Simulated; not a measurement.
# CHFSSe: a few dozen steps of dynamics

What does CHFSSe do in its first 40 fs with a Langevin thermostat, with the temperature set to 700 K?

Method: revPBE/6-31G* with D4 dispersion; program: unnamed code, Gaussian basis.

## 1. The relaxed structure

An earlier PBE0-D4 in a triple-zeta def2 set relaxation fixed the geometry.

SMILES `FC(S)=[Se]`, 5 atoms, charge 0, spin multiplicity 1.

Atoms are counted from 1 here; the program's logs count them from 0.

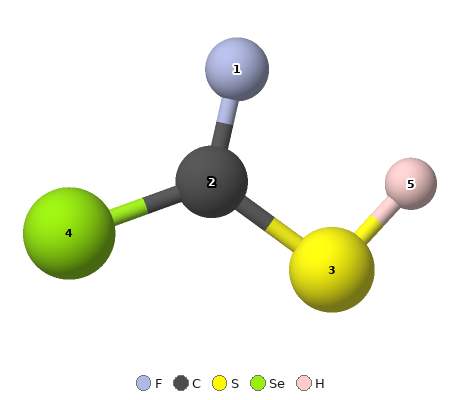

The structure; fluorine light blue, carbon dark grey, sulfur yellow, selenium green, hydrogen pink; atoms are numbered from 1 in the order of the file.

## 2. Dynamics

Contents of in.yaml:

```yaml
crystal:
  periodic: [false, false, false]
  atoms:
    - {symbol: F, position_ang: [-0.791915, -0.414917, 1.031803]}
    - {symbol: C, position_ang: [-0.378649, -0.195724, -0.210591]}
    - {symbol: S, position_ang: [1.175455, 0.544311, -0.288524]}
    - {symbol: Se, position_ang: [-1.337638, -0.625727, -1.615494]}
    - {symbol: H, position_ang: [1.382647, 0.618358, 1.041406]}
basis:
  gaussian: {orbitals: "6-31G*"}
hamiltonian: {xc: {name: revPBE}, dispersion: d4}
md: {timestep: 2 fs, n_steps: 20, ensemble: nvt_langevin, temperature: 700, initial_velocities: maxwell_boltzmann, friction: 0.01, seed: 372}
```

Launch:

```sh
dft run in.yaml --threads 2 --pin off --events-out ev --progress --plain --max-ram 4352MiB
```

The program printed (excerpt; [...] marks lines left out):

```text
Functional definition: revPBE
  name "revPBE"
  cite "Zhang & Yang, Phys. Rev. Lett. 80, 890 (1998) doi:10.1103/PhysRevLett.80.890"
  cite "Perdew, Burke & Ernzerhof, Phys. Rev. Lett. 77, 3865 (1996) doi:10.1103/PhysRevLett.77.3865"
[...]
913 factors; their error is unknown
[...]
mean field -79937.36082254 eV, -2937.6438267391 hartree, gradient 5.8e-6 eV, S^2 0.000000; 0 other end points of the search recorded, 0 dependent functions left out
[...]
reference -79937.36085802 eV, -2937.6438280430 hartree; 33, 33 occupied and 53, 53 virtual orbitals, 913 factors
md step     0: t =     0.00 fs  T =   560.0 K  F+E_penalty+E_count = -79937.75107332 eV  E_kin = 0.361928 eV  (27 SCF iters)
[...]
md step     5: t =    10.00 fs  T =   318.7 K  F+E_penalty+E_count = -79937.61996020 eV  E_kin = 0.205952 eV  (31 SCF iters, 7 dispersion substeps)
[...]
md step    10: t =    20.00 fs  T =   294.1 K  F+E_penalty+E_count = -79937.60727558 eV  E_kin = 0.190061 eV  (31 SCF iters, 7 dispersion substeps)
[...]
md step    15: t =    30.00 fs  T =   251.3 K  F+E_penalty+E_count = -79937.51251621 eV  E_kin = 0.162432 eV  (31 SCF iters, 7 dispersion substeps)
[...]
md step    19: t =    38.00 fs  T =   527.6 K  F+E_penalty+E_count = -79937.65955445 eV  E_kin = 0.340989 eV  (30 SCF iters, 7 dispersion substeps)
[...]
md step    20: t =    40.00 fs  T =   503.5 K  F+E_penalty+E_count = -79937.64132108 eV  E_kin = 0.325388 eV  (47 SCF iters, 7 dispersion substeps)
Total energy: -79937.64135615 eV, -2937.6541361590 hartree
Atom 0 at    -0.960089    -0.360585     1.064835 Å, force     0.605448     0.248753     0.145010 eV/Å
Atom 1 at    -0.390933    -0.198336    -0.144907 Å, force    -0.389982    -0.419224    -1.059885 eV/Å
Atom 2 at     1.257252     0.496136    -0.200086 Å, force    -1.082555     0.008648    -1.552191 eV/Å
Atom 3 at    -1.308126    -0.699451    -1.633165 Å, force     0.534690     0.398160     0.645070 eV/Å
Atom 4 at     1.596572     0.270203     1.035380 Å, force     0.332399    -0.236337     1.821995 eV/Å
Dipole moment:     0.401312     0.112757     0.396160 e Å
```

It took 44 s on 2 threads of Arm Neoverse N1, shared host.

## 3. The trajectory

Step by step, with energies from the first frame:

```
time (fs)  T (K)  potential (meV)  C2–S3 (Å)
      0.0    560              0.0      1.723
      2.0    434             16.9      1.698
      4.0    441             52.7      1.682
      6.0    360            102.7      1.676
      8.0    312            134.9      1.680
     10.0    319            131.1      1.692
     12.0    334            117.9      1.713
     14.0    372            112.3      1.741
     16.0    416            105.3      1.773
     18.0    371            101.5      1.807
     20.0    294            143.8      1.838
     22.0    261            191.5      1.866
     24.0    241            203.5      1.891
     26.0    215            249.7      1.908
     28.0    226            275.3      1.918
     30.0    251            238.6      1.919
     32.0    243            224.0      1.908
     34.0    285            178.6      1.887
     36.0    421            109.9      1.860
     38.0    528             91.5      1.826
     40.0    503            109.8      1.789
```

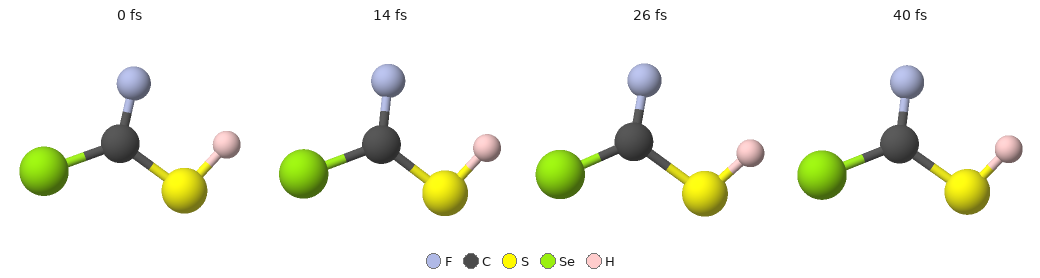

Four frames; sticks are those of the first frame.

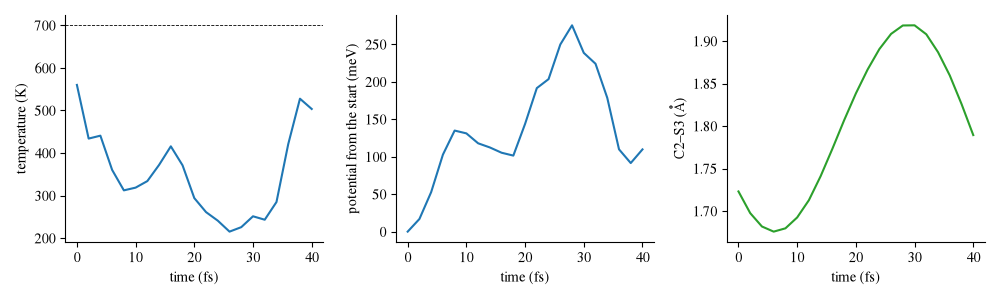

Temperature (the set value dashed), potential energy and the bond that swings most.

Positions (Å) and forces (eV/Å) at 40.0 fs:

```xyz
5

F    -0.960   -0.361    1.065    0.605    0.249    0.145
C    -0.391   -0.198   -0.145   -0.390   -0.419   -1.060
S     1.257    0.496   -0.200   -1.083    0.009   -1.552
Se   -1.308   -0.699   -1.633    0.535    0.398    0.645
H     1.597    0.270    1.035    0.332   -0.236    1.822
```

## 4. What came out

```
                         quantity                          value
                           length             20 steps of 2.0 fs
temperature, first and last frame                     560, 503 K
         temperature, second half  mean 315 K, from 215 to 528 K
           swing of the potential                        275 meV
                   range of C2–S3               1.676 to 1.919 Å
```

From 560 K at the start the temperature swings between 215 and 560 K: with 5 atoms it has no steady value yet; starting near a minimum, about half of the kinetic energy flows into the potential. The first value differs from the one set because the log counts other degrees of freedom than the draw of velocities did. C2–S3 swings most, by 0.24 Å; no bond breaks. A run of 40 fs gives no averages.
